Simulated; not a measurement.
# Be2C (Fm-3m): converging a phonon calculation, part 2 of 3

Wanted: convergence of the phonons of Be2C (Fm-3m) against cost.

DFT PBE, scalar-relativistic, plane waves, PAW; PAW set soft_1.

So far, highest frequency on the path or at a solved wavevector (cm⁻¹): step 3 (phonons on a q mesh) 961; step 4 (q mesh 2×2×2) 956; step 5 (q mesh 3×3×3) 957. The relaxed cell has a = 4.328 Å (conventional setting).

The database entry behind the starting cell differs from later determinations by our own check (0.1 to 0.3 % short, probably kX units), so it need not match the best structure at ambient conditions.

## 6. Another k mesh, k-mesh 4×4×4, q mesh 2×2×2

The k mesh is changed to 4×4×4 on a small fixed q mesh, to find the coarsest that serves.

Input file input.yaml:

```yaml
crystal:
  lattice:
    - [0.0, 2.1638806604, 2.1638806604]
    - [2.1638806604, 0.0, 2.1638806604]
    - [2.1638806604, 2.1638806604, 0.0]
  atoms:
    - { symbol: Be, position: [0.25, 0.25, 0.25] }
    - { symbol: Be, position: [0.75, 0.75, 0.75] }
    - { symbol: C, position: [0.0, 0.0, 0.0] }
kpoints:
  mp_grid: { grid: [4, 4, 4] }
hamiltonian:
  xc: pbe
  pseudopotentials: { kind: paw, paw: { folder: soft_1 } }
scf:
  occupations: { method: fixed }
output:
  eigenvalues: true
phonons:
  method: dfpt
  dielectric: true
  rigid_motions: translations
  qmesh: [2, 2, 2]
  temperatures: { t_max: 1000, t_step: 50 }
  qpath:
    path:
      - [[0.0, 0.0, 0.0], [0.5, 0.0, 0.5], [0.625, 0.25, 0.625]]
      - [[0.375, 0.375, 0.75], [0.0, 0.0, 0.0], [0.5, 0.5, 0.5], [0.5, 0.25, 0.75], [0.5, 0.0, 0.5]]
    npoints: 10
```

Started as:

```sh
$ dft run input.yaml --threads 4 --pin off --max-ram 10240MiB --backend cpu --events-out ev --progress --plain --runs-dir out
```

Numbers of over 12 decimals in the logs are rounded to 6 here.

Output:

```text
[...]
Crystal: 3 atoms, lattice volume = 20.264 Å³
Basis set: ecut = 420 eV, 411 PW (Γ), exchange–correlation on 48×48×48 points (8 copies of the dense FFT grid, shifted against one another)
Bands: 8, of which v1, the nominal top of the filled ones, is band 4 counted from 1 (3 counted from 0)
Symmetry: 48 space group operations
k-points: 18 of 64 (irreducible under 4 space group operations, time reversal used)
[...]
SCF iter   1: F=—  HF=-437.840134 eV  |F-HF|=—  |Δ(HF+E_count)|=         —  Δρ=9.31e-2  dr2=2.35e0  ethr=3.10e-3  ⟨swp⟩=4.7  Hψ=950  notcnv=0  defer=14
[...]
SCF iter   8: F=-437.089318 eV  HF=-437.089318 eV  |F-HF|=3.41e-13  |Δ(HF+E_count)|=  1.42e-10  Δρ=4.62e-8  dr2=1.57e-13  ethr=1.25e-12  ⟨swp⟩=6.1  Hψ=660  notcnv=0
SCF 1 converged in 8 iterations: F = -437.089318 eV  dr2 = 1.57e-13
[...]
DFPT response loops at Γ: preconditioner auto → none (the input reference at scf.mixing.eps_inf says where Resta's filter doesn't serve); β = 0.50; Broyden in place of MSR1
── the response to a field inside a basis, on 4×4×4 k-points: an SCF that follows is theirs, and a resumed run solves both again ──
Bands: 5, of which v1, the nominal top of the filled ones, is band 4 counted from 1 (3 counted from 0)
k-points: 10 of 64 (irreducible under 12 space group operations)
[...]
Eigensolver: Dense (10 Hₖ)
SCF iter   1: F=—  HF=-437.177789 eV  |F-HF|=—  |Δ(HF+E_count)|=         —  Δρ=2.38e-3  dr2=1.45e-3  ethr=1.00e-1
[...]
SCF iter   4: F=-437.177353 eV  HF=-437.177353 eV  |F-HF|=9.19e-9  |Δ(HF+E_count)|=   8.82e-7  Δρ=1.04e-5  dr2=1.16e-8  ethr=8.28e-8
SCF 1 converged in 4 iterations: F = -437.177353 eV  dr2 = 1.16e-8
[...]
WARN: field response: ε∞ stands inside a basis, on 4×4×4 points; the force constants stand on the 4×4×4 k-mesh, whose period is 8.87 times the interband length at k = (0.0000, 0.0000, 0.0000), direct gap 4.110 eV, under 14: take them and everything formed from them as unconverged, and compare with a denser kpoints.mp_grid
[...]
SCF converged after 8 iterations
Free energy (F): -437.089318 eV
[...]
Internal energy: -437.089318 eV  (E = F + TS)
E sigma→0 (E₀):  -437.089318 eV
Fermi energy:    9.631994 eV
[...]
--- Band table (eV; the first three rows and the last of 18) ---
[...]
--- Phonons (Γ-DFPT): 2 representative perturbations + reference, on 18 of 64 k-points (Σ response iterations 7) ---
  k mesh reduced under 4 symmetry operations, with k and −k counted as one. Each operation leaves every solved perturbation unchanged. A smaller set is not considered because the run solves the response to a homogeneous field
  ASR residual: 1.033e-5 → 0.000e0 eV/Å²; symmetrization residual: 2.177e-7 eV/Å²
  ASR residual per site (eV/Å²): 2.16e-6 2.16e-6 1.03e-5
  Γ frequencies (cm⁻¹): 0.00 0.00 0.00 607.19 607.19 607.19 701.54 701.54 701.54
  ε∞ (high-frequency dielectric tensor):
        6.975546     0.000000     0.000000
        0.000000     6.975546     0.000000
        0.000000     0.000000     6.975546
  ε⁰ (static dielectric tensor: ions relaxed, cell fixed):
       15.606753     0.000000    -0.000000
        0.000000    15.606753    -0.000000
       -0.000000    -0.000000    15.606753
  ε⁰ − ε∞ (ionic part):
        8.631207     0.000000    -0.000000
        0.000000     8.631207    -0.000000
       -0.000000    -0.000000     8.631207
  softest optical mode at Γ: 607.19 cm⁻¹; the repairs (sum rule, projections) moved no ω² at Γ by more than (0.54 cm⁻¹)²
  Born effective charges Z* (e; rows j = field, columns β = displacement):
    site 0:
         1.53670   -0.00000   -0.00000
         0.00000    1.53670   -0.00000
         0.00000    0.00000    1.53670
    site 1:
         1.53670   -0.00000   -0.00000
         0.00000    1.53670    0.00000
         0.00000   -0.00000    1.53670
    site 2:
        -3.07340    0.00000    0.00000
        -0.00000   -3.07340   -0.00000
        -0.00000   -0.00000   -3.07340
  Z* charge neutrality: 6.124e-3 e pre-enforcement
  solved inside a basis spanned on kpoints, on 4×4×4 k-points, its susceptibility summed on 10×10×10: ε∞ is read to err by 3.9e-2, Z* by 1.8e-2 e (field_mesh: kpoints solves on kpoints); Z* is corrected for what the basis lacks
  optical modes at Γ without the LO–TO term, one row a degenerate level:
      ω (cm⁻¹)  modes    IR ((D/Å)²/amu)
        607.19      3            90.7017
        701.54      3             0.0000
  optical modes at Γ + LO–TO along q̂ = [1.0000, 0.0000, 0.0000]:
      ω (cm⁻¹)  modes    IR ((D/Å)²/amu)
        607.19      2            60.4678
        701.54      3             0.0000
        908.22      1            30.2339
  optical modes at Γ + LO–TO along q̂ = [0.0000, 1.0000, 0.0000]:
      ω (cm⁻¹)  modes    IR ((D/Å)²/amu)
        607.19      2            60.4678
        701.54      3             0.0000
        908.22      1            30.2339
  optical modes at Γ + LO–TO along q̂ = [0.0000, 0.0000, 1.0000]:
      ω (cm⁻¹)  modes    IR ((D/Å)²/amu)
        607.19      2            60.4678
        701.54      3             0.0000
        908.22      1            30.2339
--- Phonons (arbitrary-q DFPT): 3 irreducible q on the 2×2×2 mesh ---
[...]
interpolated dispersion: 63 rows × 9 modes
[...]
```

Run time: 3.2 s. Hardware: 4 threads of Arm Neoverse V2, shared host; peak memory 0.42 GiB; 10 s of CPU time.

The run finished; it serves as a test, and its numbers are not taken as the result.

## 7. Another k mesh, k-mesh 6×6×6, q mesh 2×2×2

The k mesh is changed to 6×6×6 on a small fixed q mesh, to find the coarsest that serves.

input.yaml, as its differences from that of step 6:

```diff
@@ -10,3 +10,3 @@
 kpoints:
-  mp_grid: { grid: [4, 4, 4] }
+  mp_grid: { grid: [6, 6, 6] }
 hamiltonian:
```

Output:

```text
[...]
Crystal: 3 atoms, lattice volume = 20.264 Å³
Basis set: ecut = 420 eV, 411 PW (Γ), exchange–correlation on 48×48×48 points (8 copies of the dense FFT grid, shifted against one another)
Bands: 8, of which v1, the nominal top of the filled ones, is band 4 counted from 1 (3 counted from 0)
Symmetry: 48 space group operations
k-points: 46 of 216 (irreducible under 4 space group operations, time reversal used)
[...]
SCF iter   1: F=—  HF=-437.893950 eV  |F-HF|=—  |Δ(HF+E_count)|=         —  Δρ=9.15e-2  dr2=2.27e0  ethr=3.10e-3  ⟨swp⟩=4.8  Hψ=2424  notcnv=0  defer=25
[...]
SCF iter   8: F=-437.170851 eV  HF=-437.170851 eV  |F-HF|=2.27e-13  |Δ(HF+E_count)|=  3.08e-11  Δρ=7.61e-8  dr2=1.00e-12  ethr=1.25e-12  ⟨swp⟩=5.7  Hψ=1615  notcnv=0
SCF 1 converged in 8 iterations: F = -437.170851 eV  dr2 = 1.00e-12
[...]
Bands: 5, of which v1, the nominal top of the filled ones, is band 4 counted from 1 (3 counted from 0)
k-points: 28 of 216 (irreducible under 12 space group operations)
[...]
Eigensolver: Dense (28 Hₖ)
SCF iter   1: F=—  HF=-437.177160 eV  |F-HF|=—  |Δ(HF+E_count)|=         —  Δρ=2.71e-4  dr2=1.30e-5  ethr=1.00e-1
[...]
SCF iter   4: F=-437.177158 eV  HF=-437.177158 eV  |F-HF|=6.39e-9  |Δ(HF+E_count)|=   1.72e-7  Δρ=9.54e-6  dr2=4.04e-9  ethr=1.65e-9
SCF 1 converged in 4 iterations: F = -437.177158 eV  dr2 = 4.04e-9
[...]
SCF converged after 8 iterations
Free energy (F): -437.170851 eV
[...]
Internal energy: -437.170851 eV  (E = F + TS)
E sigma→0 (E₀):  -437.170851 eV
Fermi energy:    9.600562 eV
[...]
--- Band table (eV; the first three rows and the last of 46) ---
[...]
ASR residual: 5.934e-5 → 0.000e0 eV/Å²; symmetrization residual: 1.507e-7 eV/Å²
  ASR residual per site (eV/Å²): 3.62e-6 3.62e-6 5.93e-5
  Γ frequencies (cm⁻¹): 0.00 0.00 0.00 631.70 631.70 631.70 696.56 696.56 696.56
  ε∞ (high-frequency dielectric tensor):
        6.973665    -0.000000     0.000000
       -0.000000     6.973665    -0.000000
        0.000000    -0.000000     6.973665
  ε⁰ (static dielectric tensor: ions relaxed, cell fixed):
       14.977455    -0.000000    -0.000000
       -0.000000    14.977455     0.000000
       -0.000000     0.000000    14.977455
  ε⁰ − ε∞ (ionic part):
        8.003790    -0.000000    -0.000000
       -0.000000     8.003790     0.000000
       -0.000000     0.000000     8.003790
[...]
Born effective charges Z* (e; rows j = field, columns β = displacement):
    site 0:
         1.53953   -0.00000   -0.00000
         0.00000    1.53953   -0.00000
        -0.00000    0.00000    1.53953
    site 1:
         1.53953   -0.00000    0.00000
         0.00000    1.53953    0.00000
        -0.00000   -0.00000    1.53953
    site 2:
        -3.07905    0.00000    0.00000
        -0.00000   -3.07905    0.00000
         0.00000    0.00000   -3.07905
  Z* charge neutrality: 1.045e-3 e pre-enforcement
[...]
optical modes at Γ without the LO–TO term, one row a degenerate level:
      ω (cm⁻¹)  modes    IR ((D/Å)²/amu)
        631.70      3            91.0357
        696.56      3             0.0000
  optical modes at Γ + LO–TO along q̂ = [1.0000, 0.0000, 0.0000]:
      ω (cm⁻¹)  modes    IR ((D/Å)²/amu)
        631.70      2            60.6905
        696.56      3             0.0000
        925.76      1            30.3452
  optical modes at Γ + LO–TO along q̂ = [0.0000, 1.0000, 0.0000]:
      ω (cm⁻¹)  modes    IR ((D/Å)²/amu)
        631.70      2            60.6905
        696.56      3             0.0000
        925.76      1            30.3452
  optical modes at Γ + LO–TO along q̂ = [0.0000, 0.0000, 1.0000]:
      ω (cm⁻¹)  modes    IR ((D/Å)²/amu)
        631.70      2            60.6905
        696.56      3             0.0000
        925.76      1            30.3452
--- Phonons (arbitrary-q DFPT): 3 irreducible q on the 2×2×2 mesh ---
[...]
interpolated dispersion: 63 rows × 9 modes
[...]
```

It took 4.2 s on 4 threads; peak memory 0.47 GiB.

The run finished; it serves as a test, and its numbers are not taken as the result.

## 8. Another k mesh, k-mesh 8×8×8, q mesh 2×2×2

The k mesh is changed to 8×8×8 on a small fixed q mesh, to find the coarsest that serves.

input.yaml, as its differences from that of step 7:

```diff
@@ -10,3 +10,3 @@
 kpoints:
-  mp_grid: { grid: [6, 6, 6] }
+  mp_grid: { grid: [8, 8, 8] }
 hamiltonian:
```

Output:

```text
[...]
Crystal: 3 atoms, lattice volume = 20.264 Å³
Basis set: ecut = 420 eV, 411 PW (Γ), exchange–correlation on 48×48×48 points (8 copies of the dense FFT grid, shifted against one another)
Bands: 8, of which v1, the nominal top of the filled ones, is band 4 counted from 1 (3 counted from 0)
Symmetry: 48 space group operations
k-points: 95 of 512 (irreducible under 4 space group operations, time reversal used)
[...]
ω (cm⁻¹)  modes    IR ((D/Å)²/amu)
[...]
927.70      1            30.3617
  optical modes at Γ + LO–TO along q̂ = [0.0000, 0.0000, 1.0000]:
      ω (cm⁻¹)  modes    IR ((D/Å)²/amu)
        634.35      2            60.7234
        695.96      3             0.0000
        927.70      1            30.3617
--- Phonons (arbitrary-q DFPT): 3 irreducible q on the 2×2×2 mesh ---
[...]
interpolated dispersion: 63 rows × 9 modes
[...]
[key lines of the parts left out:]
SCF converged after 8 iterations
Free energy (F): -437.176265 eV
Fermi energy:    9.597497 eV
```

Wall time 6.5 s (4 threads); peak memory 0.5 GiB; 23 s of CPU time.

Frequencies (cm⁻¹) solved at each irreducible wavevector; negative means imaginary. Frequencies by wavevector, by row:

```
q in reciprocal lattice units  star  mode 1  mode 2  mode 3  mode 4  mode 5  mode 6  mode 7  mode 8  mode 9
                        0 0 0     1       0       0       0   634.4   634.4   634.4     696     696     696
                     0 0 -0.5     4   419.2   419.2   601.2   601.2   621.9   662.2   662.2   790.2   797.3
                  0 -0.5 -0.5     3     399     399   416.4   604.6   604.6   722.8   722.8   771.5   956.5
```

The highest optical mode at the zone centre (no LO-TO term) is 696.0 cm⁻¹, +0.1 cm⁻¹ against the base run.

The log warns of the k mesh: “the force constants stand on the 8×8×8 k-mesh, whose period is 12.59 times the interband length at k = (0.0000, 0.0000, 0.0000), direct gap 4.143 eV, under 14: take them and everything formed from them as unconverged”.

## 9. Another k mesh, q mesh 2×2×2

The k mesh is changed to 12×12×12 on a small fixed q mesh, to find the coarsest that serves.

input.yaml, as its differences from that of step 8:

```diff
@@ -10,3 +10,3 @@
 kpoints:
-  mp_grid: { grid: [8, 8, 8] }
+  mp_grid: { grid: [12, 12, 12] }
 hamiltonian:
```

Output:

```text
[...]
Crystal: 3 atoms, lattice volume = 20.264 Å³
Basis set: ecut = 420 eV, 411 PW (Γ), exchange–correlation on 48×48×48 points (8 copies of the dense FFT grid, shifted against one another)
Bands: 8, of which v1, the nominal top of the filled ones, is band 4 counted from 1 (3 counted from 0)
Symmetry: 48 space group operations
[...]
ω (cm⁻¹)  modes    IR ((D/Å)²/amu)
[...]
928.05      1            30.3647
  optical modes at Γ + LO–TO along q̂ = [0.0000, 0.0000, 1.0000]:
      ω (cm⁻¹)  modes    IR ((D/Å)²/amu)
        634.81      2            60.7293
        695.89      3             0.0000
        928.05      1            30.3647
--- Phonons (arbitrary-q DFPT): 3 irreducible q on the 2×2×2 mesh ---
[...]
interpolated dispersion: 63 rows × 9 modes
[...]
[key lines of the parts left out:]
SCF converged after 8 iterations
Free energy (F): -437.176790 eV
Fermi energy:    9.597105 eV
```

Elapsed: 16 s, on 4 threads; peak memory 0.67 GiB; 59 s of CPU time.

The highest optical mode at the zone centre (no LO-TO term) is 695.9 cm⁻¹, +0.0 cm⁻¹ against the base run.

## 10. Another k mesh, k-mesh 18×18×18, q mesh 2×2×2

The k mesh is changed to 18×18×18 on a small fixed q mesh, to find the coarsest that serves.

input.yaml, as its differences from that of step 9:

```diff
@@ -10,3 +10,3 @@
 kpoints:
-  mp_grid: { grid: [12, 12, 12] }
+  mp_grid: { grid: [18, 18, 18] }
 hamiltonian:
```

Output:

```text
[...]
Crystal: 3 atoms, lattice volume = 20.264 Å³
Basis set: ecut = 420 eV, 411 PW (Γ), exchange–correlation on 48×48×48 points (8 copies of the dense FFT grid, shifted against one another)
Bands: 8, of which v1, the nominal top of the filled ones, is band 4 counted from 1 (3 counted from 0)
Symmetry: 48 space group operations
[...]
ω (cm⁻¹)  modes    IR ((D/Å)²/amu)
[...]
928.15      1            30.3764
  optical modes at Γ + LO–TO along q̂ = [0.0000, 0.0000, 1.0000]:
      ω (cm⁻¹)  modes    IR ((D/Å)²/amu)
        634.82      2            60.7528
        695.88      3             0.0000
        928.15      1            30.3764
--- Phonons (arbitrary-q DFPT): 3 irreducible q on the 2×2×2 mesh ---
[...]
interpolated dispersion: 63 rows × 9 modes
[...]
[key lines of the parts left out:]
SCF converged after 8 iterations
Free energy (F): -437.176772 eV
Fermi energy:    9.597091 eV
```

It took 33 s on 4 threads; peak memory 1 GiB; 2.1 min of CPU time.

Frequencies (cm⁻¹) solved at each irreducible wavevector; negative means imaginary. Frequencies by wavevector, by row:

```
q in reciprocal lattice units  star  mode 1  mode 2  mode 3  mode 4  mode 5  mode 6  mode 7  mode 8  mode 9
                        0 0 0     1       0       0       0   634.8   634.8   634.8   695.9   695.9   695.9
                     0 0 -0.5     4   419.3   419.3   601.1   601.1     622   662.4   662.4   790.2   797.2
                  0 -0.5 -0.5     3   398.9   398.9   416.4     605     605     723     723     772   956.3
```

The highest optical mode at the zone centre (no LO-TO term) is 695.9 cm⁻¹, -0.0 cm⁻¹ against the base run.

## 11. Side by side

Times are for 4 threads of Arm Neoverse V2, shared host. The runs compared:

```
no.    k-mesh  lowest mode on the q mesh (acoustic modes at Γ apart) (cm⁻¹)  highest frequency on the path or at a solved wavevector (cm⁻¹)   time  memory (GiB)
  1     8×8×8                                                           399                                                           956.5  6.5 s          0.50
  2  12×12×12                                                         398.9                                                           956.3   16 s          0.67
  3  18×18×18                                                         398.9                                                           956.3   33 s           1.0
```

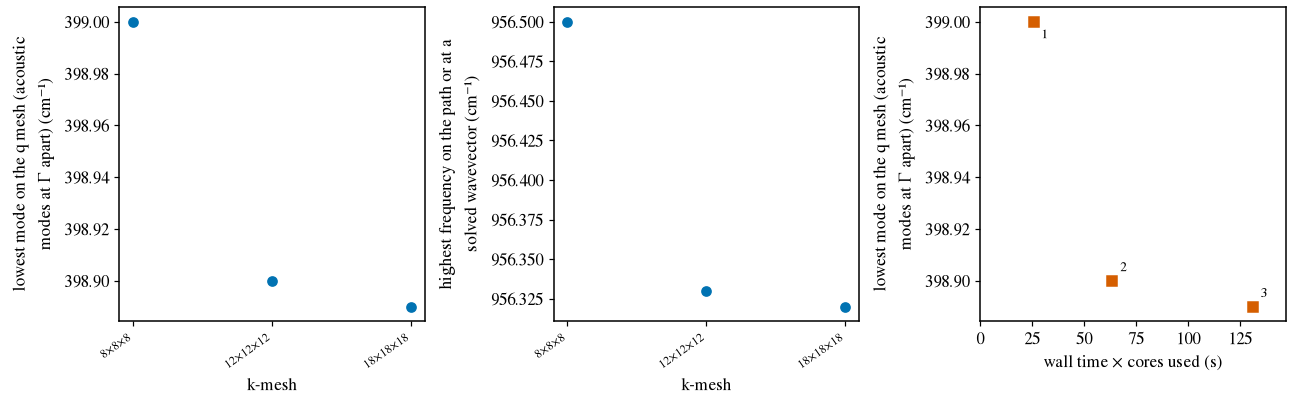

The series as plots; the last panel sets the first result against cost, with the runs numbered as in the table.

The phonon density of states has structure finer than the step of the table below, so its rows give means over 50 cm⁻¹, whole bins alone (the curve runs from 5 to 955 cm⁻¹). Peaks (cm⁻¹: height): 8×8×8 395.0: 0.0215, 595.0: 0.0351, 705.0: 0.0367, 855.0: 0.0098; 12×12×12 395.0: 0.0215, 595.0: 0.035, 705.0: 0.0366, 855.0: 0.0098; 18×18×18 395.0: 0.0215, 595.0: 0.0350, 705.0: 0.0366, 855.0: 0.0098.

The runs together. Phonon density of states against wavenumber; means over each step; values in 1/cm⁻¹/cell:

```csv
wavenumber (cm⁻¹),8×8×8,12×12×12,18×18×18
50,4.5e-5,4.5e-5,4.5e-5
100,2.0e-4,2.0e-4,2.0e-4
150,4.7e-4,4.7e-4,4.7e-4
200,9.2e-4,9.2e-4,9.2e-4
250,0.00163,0.00163,0.00163
300,0.00286,0.00286,0.00286
350,0.00585,0.00585,0.00585
400,0.0166,0.0166,0.0166
450,0.0147,0.0147,0.0147
500,0.00970,0.00969,0.00970
550,0.0108,0.0108,0.0108
600,0.0253,0.0252,0.0252
650,0.0189,0.0189,0.0189
700,0.0327,0.0328,0.0328
750,0.0160,0.0161,0.0161
800,0.00413,0.00413,0.00413
850,0.00806,0.00806,0.00805
900,0.00854,0.00853,0.00853
```

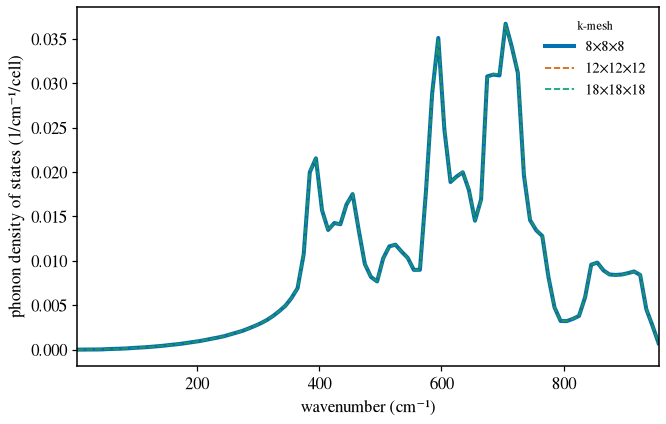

Phonon density of states against wavenumber.

The runs together, line C_V. C_V, 8×8×8 = 12×12×12 = 18×18×18 against temperature:

| temperature (K) | C_V, 8×8×8 = 12×12×12 = 18×18×18 (J/mol-atom/K) |
| --- | --- |
| 0 | 0 |
| 50 | 0.071 |
| 100 | 1.02 |
| 150 | 3.60 |
| 200 | 6.97 |
| 250 | 10.2 |
| 300 | 12.9 |
| 350 | 15.1 |
| 400 | 16.8 |
| 450 | 18.2 |
| 500 | 19.2 |
| 550 | 20.1 |
| 600 | 20.8 |
| 650 | 21.3 |
| 700 | 21.8 |
| 750 | 22.1 |
| 800 | 22.4 |
| 850 | 22.7 |
| 900 | 22.9 |
| 950 | 23.1 |
| 1000 | 23.3 |

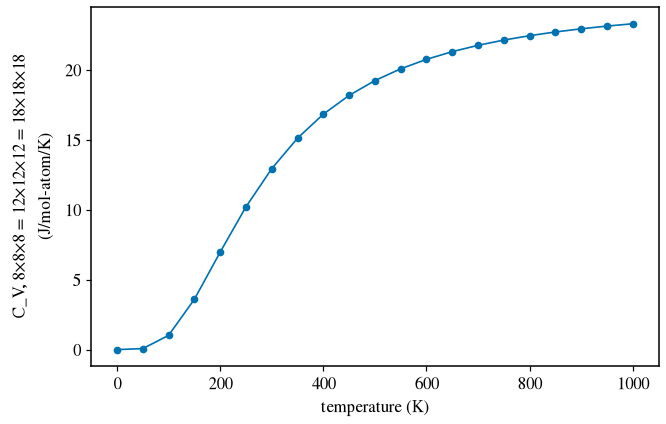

C_V, 8×8×8 = 12×12×12 = 18×18×18, plotted against temperature.

(Part 2 of 3 ends here.)

[Logs are printed without paths, hosts, clocks, repeated set-up lines and the standing remarks that a program may print on its own settings, such as how far it seeks lower states.]

[Hosts, paths, dates, database ids (printed as entryN), source tags and the programs' standing remarks are cut or masked in the printed files.]
